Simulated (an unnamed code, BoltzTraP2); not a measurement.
# Strain and the band edges of CdS (Greenockite)

Aim: how do the band edges of CdS (Greenockite) move and split under small strains?

Program: the unnamed code. Level of theory: DFT PBEsol, scalar-relativistic, plane waves, PAW. Results are calculated unless marked as measured.

The database entry behind the starting cell differs from later determinations by our own check (about 0.35 % long), so it need not match the best structure at ambient conditions.

### 1. The structure

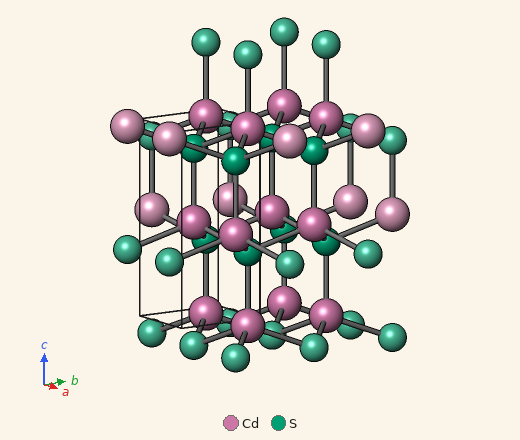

The starting structure, seen slightly off an axis (cadmium pink, sulfur teal). 2×2×1 cells are drawn. Some periodic images of atoms are drawn too.

### 2. Run at the given cell

The cell keeps its given size, so that the results do not carry the functional's error in volume. The ions relax in it.

input.yaml reads:

```yaml
crystal:
  lattice:
    - [4.15, 0.0, 0.0]
    - [-2.075, 3.594005, 0.0]
    - [0.0, 0.0, 6.737]
  atoms:
    - { symbol: Cd, position: [0.333333, 0.666667, 0.0] }
    - { symbol: Cd, position: [0.666667, 0.333333, 0.5] }
    - { symbol: S, position: [0.333333, 0.666667, 0.375] }
    - { symbol: S, position: [0.666667, 0.333333, 0.875] }
kpoints:
  mp_grid: { grid: [9, 9, 4] }
hamiltonian:
  xc: pbesol
scf:
  occupations: { method: gaussian, width: 0.02 }
output:
  forces: true
  stress: true
  eigenvalues: true
  populations: true
relax:
  adjacent_minimum: "off"
  f_tol: 0.001
  max_steps: 60
```

Launch:

```console
> dft run input.yaml --threads 4 --pin off --max-ram 9216MiB --backend cpu --events-out ev --progress --plain --runs-dir out
```

Numbers of over 12 decimals in the logs are rounded to 6 here.

Log:

```text
[...]
atoms:
    - { symbol: Cd, position: [0.333333, 0.666667, -0.00103716] }
    - { symbol: Cd, position: [0.666667, 0.333333, 0.498963] }
    - { symbol: S, position: [0.333333, 0.666667, 0.376037] }
    - { symbol: S, position: [0.666667, 0.333333, 0.876037] }
--- Löwdin populations: 4 sites ---
  site symbol       q [e]
     0     Cd     18.7401
     1     Cd     18.7401
     2      S      7.0581
     3      S      7.0581
  spilling = 0.007762 (of n_electrons = 52.000000)
[key lines of the parts left out:]
SCF converged after 3 iterations
Free energy (F): -18140.447759 eV
Fermi energy:    7.153355 eV
P = ⅓ Tr σ = -0.9823 GPa (-9.823 kbar)
```

Elapsed: 13 s, on 4 threads of Intel Xeon Platinum 8259CL at 2.50GHz (Skylake/Cascade Lake), shared host; peak memory 0.5 GiB.

The steps of the relaxation:

| step | energy less that of the first step (eV) | largest force component (eV/Å) |
| --- | --- | --- |
| 1 | 0.0000 | 0.0656 |
| 2 | -0.0007 | 0.0277 |
| 3 | -0.0009 | 0.0006 |
| 4 | -0.0009 | 0.0006 |

Forces are held to the 12 operations that the run works with; a distortion that breaks them can't arise in this run.

Final coordinates:

```cif
data_structure
_symmetry_space_group_name_H-M 'P 1'
_symmetry_Int_Tables_number 1
_cell_length_a 4.1500
_cell_length_b 4.1500
_cell_length_c 6.7370
_cell_angle_alpha 90.000
_cell_angle_beta 90.000
_cell_angle_gamma 120.000
_cell_volume 100.48
loop_
_atom_site_label
_atom_site_type_symbol
_atom_site_fract_x
_atom_site_fract_y
_atom_site_fract_z
_atom_site_occupancy
Cd1 Cd 0.33333 0.66667 0.99896 1
Cd2 Cd 0.66667 0.33333 0.49896 1
S3 S 0.33333 0.66667 0.37604 1
S4 S 0.66667 0.33333 0.87604 1
```

This step gave:

```yaml
free_energy: -18140.4478 eV
pressure: -0.9823 GPa
energy_per_atom: -4535.1119 eV
volume_per_atom: 25.12 Å³
vbm_k: 0, 0, 0
cbm_k: 0, 0, 0
gap_on_the_ground_state_mesh: 1.060 eV
direct_gap_on_the_ground_state_mesh: 1.060 eV
```

The relaxation ends 0.2 meV an atom lower, with a largest force component of 6.4e-4 eV/Å.

### 3. Effective masses

Central differences along 13 directions give the curvature at each extremum. Two step lengths are used, which the caption names.

input.yaml reads:

```yaml
crystal:
  lattice:
    - [4.1499997542, 0.0, 0.0]
    - [-2.0749998771, 3.5940052129, 0.0]
    - [0.0, 0.0, 6.737]
  atoms:
    - { symbol: Cd, position: [0.3333333333, 0.6666666667, -0.0010371556] }
    - { symbol: Cd, position: [0.6666666667, 0.3333333333, 0.4989628444] }
    - { symbol: S, position: [0.3333333333, 0.6666666667, 0.3760371556] }
    - { symbol: S, position: [0.6666666667, 0.3333333333, 0.8760371556] }
kpoints:
  mp_grid: { grid: [9, 9, 4] }
hamiltonian:
  xc: pbesol
scf:
  occupations: { method: gaussian, width: 0.01 }
  n_extra_bands: 10
output:
  eigenvalues: true
  eigenstates:
    kpoints:
      - [0.0, 0.0, 0.0]
      - [0.005283944, -0.002641972, 0.0]
      - [0.0, 0.00457603, 0.0]
      - [0.0, 0.0, 0.008577815]
      - [0.003736312, 0.001367585, 0.0]
      - [0.003736312, -0.005103898, 0.0]
      - [0.003736312, -0.001868156, 0.006065431]
      - [0.003736312, -0.001868156, -0.006065431]
      [... 98 more points cut here ...]
checkpoint:
  read: start.run
  write: ck
  compress: false
  write_wavefunctions: false
  write_every: 100000
```

Log:

```text
Warning: checkpoint.read: basis.xc_grid differs: saved 2, current 1 (points along each axis for each point of the dense box; where the key is left out runs that use forces, runs that use the stress, dielectric runs by a finite field, finite-displacement phonons, runs of phonons.displacement_patterns under a GGA or a meta-GGA, phonons by method: dfpt, dielectric runs by the response, runs on support functions, runs on [...]
[...]
--- Band table (eV; the first three rows and the last of 36) ---
  k-point 0: bands = [... 22 lower, 5.8667, 6.5850, 6.6231, 6.6231, 7.6834, 9.2690, 12.9794, 12.9794, ... 6 higher]
  k-point 1: bands = [... 22 lower, 5.9711, 5.9711, 6.5054, 6.5054, 8.5960, 9.3466, 12.7987, 13.0474, ... 6 higher]
  k-point 2: bands = [... 22 lower, 6.2316, 6.2316, 6.2316, 6.2316, 9.3425, 9.3425, 12.6566, 12.6566, ... 6 higher]
  k-point 35: bands = [... 22 lower, 4.1874, 4.1874, 5.5178, 5.5178, 10.9074, 10.9074, 12.5959, 12.5959, ... 6 higher]
[key lines of the parts left out:]
SCF converged after 2 iterations
Free energy (F): -18140.447809 eV
Fermi energy:    7.153261 eV
```

The job ended after 7.7 s (4 threads; peak memory 0.54 GiB; 29 s of CPU time).

This step gave:

```
energy per atom                 : -4535.1120 eV
gap                             : 1.060 eV
least direct gap at the extrema : 1.060 eV
```

Principal masses from central differences at 0.008 and 0.03 1/Å; none where several bands meet, where no mass tensor could be fitted or where the gap at the point is too small for a parabola. Band extrema:

| band | point | k1 | k2 | k3 | valleys in the zone | degeneracy | E - E_VBM (eV) | direct gap there (eV) | m1 (m_e) | m2 (m_e) | m3 (m_e) | DOS mass of one valley (m_e) | conductivity mass (m_e) | non-parabolicity (1/eV) |
| --- | --- | --- | --- | --- | --- | --- | --- | --- | --- | --- | --- | --- | --- | --- |
| conduction | Γ | 0 | 0 | 0 | 1 | 1 | 1.06 | 1.06 | 0.111 | 0.119 | 0.119 | 0.116 | 0.116 | 0.89 |
| valence | Γ | 0 | 0 | 0 | 1 | 2 | 0 | 1.06 | - | - | - | - | - | - |

The refined gap is 1.060 eV, within a few meV of the value on the ground-state mesh.

### 4. Strained cell: uniform, +0.5 %

Uniform scaling of the cell gives the volume potentials and the stiffness against it.

The cell differs from the one that the last finished run ended in (a 4.150 → 4.171 Å, b 4.150 → 4.171 Å, c 6.737 → 6.771 Å).

input.yaml reads:

```yaml
crystal:
  lattice:
    - [4.170749753, 0.0, 0.0]
    - [-2.0853748765, 3.6119752389, 0.0]
    - [0.0, 0.0, 6.770685]
  atoms:
    - { symbol: Cd, position: [0.3333333333, 0.6666666667, -0.0010371556] }
    - { symbol: Cd, position: [0.6666666667, 0.3333333333, 0.4989628444] }
    - { symbol: S, position: [0.3333333333, 0.6666666667, 0.3760371556] }
    - { symbol: S, position: [0.6666666667, 0.3333333333, 0.8760371556] }
kpoints:
  mp_grid: { grid: [6, 6, 4] }
hamiltonian:
  xc: pbesol
scf:
  occupations: { method: gaussian, width: 0.01 }
  n_extra_bands: 8
output:
  forces: true
  stress: true
  eigenvalues: true
  eigenstates: { kpoints: [[0.0, 0.0, 0.0], [0.0, 0.0, 0.0]] }
  write_potential: true
  volumetric_format: npy
relax:
  adjacent_minimum: "off"
  f_tol: 0.002
  max_steps: 30
```

Log:

```text
[...]
Crystal: 4 atoms, lattice volume = 101.998 Å³
Basis set: ecut = 420 eV, 1985 PW (Γ), exchange–correlation on 60×60×96 points (8 copies of the dense FFT grid, shifted against one another)
Bands: 34, of which v1, the nominal top of the filled ones, is band 26 counted from 1 (25 counted from 0)
Symmetry: 12 space group operations
[...]
--- Relaxed structure (2 steps of the walk, 2 accepted, 0 SCFs on fresh bases) ---
  F+E_penalty+E_count = -18140.43207230 eV   max|allowed force component| = 5.383e-5 eV/Å
  atoms:
    - { symbol: Cd, position: [0.333333, 0.666667, -0.0010371556] }
    - { symbol: Cd, position: [0.666667, 0.333333, 0.4989628444] }
    - { symbol: S, position: [0.333333, 0.666667, 0.376037] }
    - { symbol: S, position: [0.666667, 0.333333, 0.8760371556] }
[key lines of the parts left out:]
SCF converged after 3 iterations
Free energy (F): -18140.432072 eV
Fermi energy:    6.931294 eV
P = ⅓ Tr σ = -1.7974 GPa (-17.974 kbar)
```

Elapsed: 3.6 s, on 4 threads; peak memory 0.44 GiB; 12 s of CPU time.

Hardly anything moved in the relaxation; the energy changed by under 0.2 meV an atom.

From the run's Fermi level; bands 1 to 26 are filled. Levels at the listed points:

| k1 | k2 | k3 | band 24 (eV) | band 25 (eV) | band 26 (eV) | band 27 (eV) | band 28 (eV) | band 29 (eV) |
| --- | --- | --- | --- | --- | --- | --- | --- | --- |
| 0 | 0 | 0 | -0.5492 | -0.5132 | -0.5132 | 0.5131 | 2.113 | 5.844 |
| 0 | 0 | 0 | -0.5492 | -0.5132 | -0.5132 | 0.5131 | 2.113 | 5.844 |

The pressure is -1.80 GPa.

### 5. Strained cell: uniform, -0.5 %

The opposite sign, so that central differences cancel the even orders.

The cell differs from the one that the last finished run ended in (a 4.171 → 4.129 Å, b 4.171 → 4.129 Å, c 6.771 → 6.703 Å).

input.yaml, as its differences from that of step 4:

```diff
@@ -2,5 +2,5 @@
   lattice:
-    - [4.170749753, 0.0, 0.0]
-    - [-2.0853748765, 3.6119752389, 0.0]
-    - [0.0, 0.0, 6.770685]
+    - [4.1292497554, 0.0, 0.0]
+    - [-2.0646248777, 3.5760351868, 0.0]
+    - [0.0, 0.0, 6.703315]
   atoms:
```

Log:

```text
[...]
Crystal: 4 atoms, lattice volume = 98.983 Å³
Basis set: ecut = 420 eV, 1943 PW (Γ), exchange–correlation on 60×60×90 points (8 copies of the dense FFT grid, shifted against one another)
Bands: 34, of which v1, the nominal top of the filled ones, is band 26 counted from 1 (25 counted from 0)
Symmetry: 12 space group operations
[...]
--- Relaxed structure (2 steps of the walk, 2 accepted, 0 SCFs on fresh bases) ---
  F+E_penalty+E_count = -18140.45032121 eV   max|allowed force component| = 9.304e-4 eV/Å
  atoms:
    - { symbol: Cd, position: [0.333333, 0.666667, -0.0010371556] }
    - { symbol: Cd, position: [0.666667, 0.333333, 0.498963] }
    - { symbol: S, position: [0.333333, 0.666667, 0.3760371556] }
    - { symbol: S, position: [0.666667, 0.333333, 0.876037] }
[key lines of the parts left out:]
SCF converged after 3 iterations
Free energy (F): -18140.450321 eV
Fermi energy:    7.382341 eV
P = ⅓ Tr σ = -0.0949 GPa (-0.949 kbar)
```

The job ended after 3.5 s (4 threads; peak memory 0.46 GiB).

No atom moved by 0.005 Å in the relaxation.

From the run's Fermi level; bands 1 to 26 are filled. Levels at the listed points:

| k1 | k2 | k3 | band 24 (eV) | band 25 (eV) | band 26 (eV) | band 27 (eV) | band 28 (eV) | band 29 (eV) |
| --- | --- | --- | --- | --- | --- | --- | --- | --- |
| 0 | 0 | 0 | -0.5875 | -0.5463 | -0.5463 | 0.5462 | 2.116 | 5.806 |
| 0 | 0 | 0 | -0.5875 | -0.5463 | -0.5463 | 0.5462 | 2.116 | 5.806 |

The pressure is -0.09 GPa.

### 6. Strained cell: along x, +0.5 %

A stretch along x gives the potentials and stresses for that axis.

The cell differs from the one that the last finished run ended in (a 4.129 → 4.171 Å, b 4.129 → 4.155 Å, c 6.703 → 6.737 Å).

input.yaml, as its differences from that of step 5:

```diff
@@ -2,5 +2,5 @@
   lattice:
-    - [4.1292497554, 0.0, 0.0]
-    - [-2.0646248777, 3.5760351868, 0.0]
-    - [0.0, 0.0, 6.703315]
+    - [4.170749753, 0.0, 0.0]
+    - [-2.0853748765, 3.5940052129, 0.0]
+    - [0.0, 0.0, 6.737]
   atoms:
```

Log:

```text
[...]
Crystal: 4 atoms, lattice volume = 100.986 Å³
Basis set: ecut = 420 eV, 1981 PW (Γ), exchange–correlation on 60×60×96 points (8 copies of the dense FFT grid, shifted against one another)
Bands: 34, of which v1, the nominal top of the filled ones, is band 26 counted from 1 (25 counted from 0)
Symmetry: 4 space group operations
[...]
--- Relaxed structure (3 steps of the walk, 3 accepted, 0 SCFs on fresh bases) ---
  F+E_penalty+E_count = -18140.44143807 eV   max|allowed force component| = 6.903e-4 eV/Å
  atoms:
    - { symbol: Cd, position: [0.333288, 0.666576, -0.00131397] }
    - { symbol: Cd, position: [0.666712, 0.333424, 0.498686] }
    - { symbol: S, position: [0.332629, 0.665259, 0.376314] }
    - { symbol: S, position: [0.667371, 0.334741, 0.876314] }
[key lines of the parts left out:]
SCF converged after 4 iterations
Free energy (F): -18140.441438 eV
Fermi energy:    7.082698 eV
P = ⅓ Tr σ = -1.2583 GPa (-12.583 kbar)
```

Wall time 8.6 s (4 threads); peak memory 0.5 GiB.

The steps of the relaxation:

| step | energy less that of the first step (eV) | largest force component (eV/Å) |
| --- | --- | --- |
| 1 | 0.0000 | 0.0298 |
| 2 | -0.0002 | 0.0080 |
| 3 | -0.0002 | 0.0007 |

The run keeps the 4 symmetry operations that it works with, so distortions that break them were not tested.

The relaxed structure:

```xyz
4
Lattice="4.1707 0.0000 0.0000 -2.0854 3.5940 0.0000 0.0000 0.0000 6.7370" Properties=species:S:1:pos:R:3 pbc="T T T"
Cd    0.0000    2.3957   -0.0089
Cd    2.0854    1.1983    3.3596
S     0.0000    2.3909    2.5352
S     2.0854    1.2031    5.9037
```

From the run's Fermi level; bands 1 to 26 are filled. Levels at the listed points:

| k1 | k2 | k3 | band 24 (eV) | band 25 (eV) | band 26 (eV) | band 27 (eV) | band 28 (eV) | band 29 (eV) |
| --- | --- | --- | --- | --- | --- | --- | --- | --- |
| 0 | 0 | 0 | -0.5604 | -0.5386 | -0.5222 | 0.5222 | 2.094 | 5.797 |
| 0 | 0 | 0 | -0.5604 | -0.5386 | -0.5222 | 0.5222 | 2.094 | 5.797 |

From the first step to the last the energy fell by 0.000 eV, and the largest move was 0.005 Å (S3 and 1 other atom alike).

### 7. Strained cell: along x, -0.5 %

The same strain reversed: the difference of the two runs gives the linear term.

The cell differs from the one that the last finished run ended in (a 4.171 → 4.129 Å, b 4.155 → 4.145 Å, γ 120.1 → 119.9°).

input.yaml, as its differences from that of step 6:

```diff
@@ -2,4 +2,4 @@
   lattice:
-    - [4.170749753, 0.0, 0.0]
-    - [-2.0853748765, 3.5940052129, 0.0]
+    - [4.1292497554, 0.0, 0.0]
+    - [-2.0646248777, 3.5940052129, 0.0]
     - [0.0, 0.0, 6.737]
```

Log:

```text
[...]
Crystal: 4 atoms, lattice volume = 99.981 Å³
Basis set: ecut = 420 eV, 1953 PW (Γ), exchange–correlation on 60×60×96 points (8 copies of the dense FFT grid, shifted against one another)
Bands: 34, of which v1, the nominal top of the filled ones, is band 26 counted from 1 (25 counted from 0)
Symmetry: 4 space group operations
[...]
--- Relaxed structure (3 steps of the walk, 3 accepted, 0 SCFs on fresh bases) ---
  F+E_penalty+E_count = -18140.44775604 eV   max|allowed force component| = 6.427e-4 eV/Å
  atoms:
    - { symbol: Cd, position: [0.333382, 0.666764, -0.000739461] }
    - { symbol: Cd, position: [0.666618, 0.333236, 0.499261] }
    - { symbol: S, position: [0.334046, 0.668092, 0.375739] }
    - { symbol: S, position: [0.665954, 0.331908, 0.875739] }
[key lines of the parts left out:]
SCF converged after 4 iterations
Free energy (F): -18140.447756 eV
Fermi energy:    7.234821 eV
P = ⅓ Tr σ = -0.6919 GPa (-6.919 kbar)
```

Elapsed: 8.1 s, on 4 threads; peak memory 0.52 GiB.

Relaxation path:

| step | energy less that of the first step (eV) | largest force component (eV/Å) |
| --- | --- | --- |
| 1 | 0.0000 | 0.0315 |
| 2 | -0.0002 | 0.0086 |
| 3 | -0.0002 | 0.0006 |

The run keeps the 4 symmetry operations that it works with, so distortions that break them were not tested.

The relaxed structure:

```xyz
4
Lattice="4.1292 0.0000 0.0000 -2.0646 3.5940 0.0000 0.0000 0.0000 6.7370" Properties=species:S:1:pos:R:3 pbc="T T T"
Cd    0.0000    2.3964   -0.0050
Cd    2.0646    1.1977    3.3635
S     0.0000    2.4011    2.5314
S     2.0646    1.1929    5.8999
```

From the run's Fermi level; bands 1 to 26 are filled. Levels at the listed points:

| k1 | k2 | k3 | band 24 (eV) | band 25 (eV) | band 26 (eV) | band 27 (eV) | band 28 (eV) | band 29 (eV) |
| --- | --- | --- | --- | --- | --- | --- | --- | --- |
| 0 | 0 | 0 | -0.5845 | -0.5457 | -0.5287 | 0.5287 | 2.128 | 5.804 |
| 0 | 0 | 0 | -0.5845 | -0.5457 | -0.5287 | 0.5287 | 2.128 | 5.804 |

First to last step the energy falls by 0.000 eV; the largest move, 0.006 Å, is that of S3 and 1 other atom alike.

[end of part 1 of 2]

[Launcher and loader lines and one remark on files are left out of these logs.]

[Logs are printed without paths, hosts, clocks, repeated set-up lines and the standing remarks that a program may print on its own settings, such as how far it seeks lower states.]

[Hosts, paths, dates, database ids (printed as entryN), source tags and the programs' standing remarks are cut or masked in the printed files.]
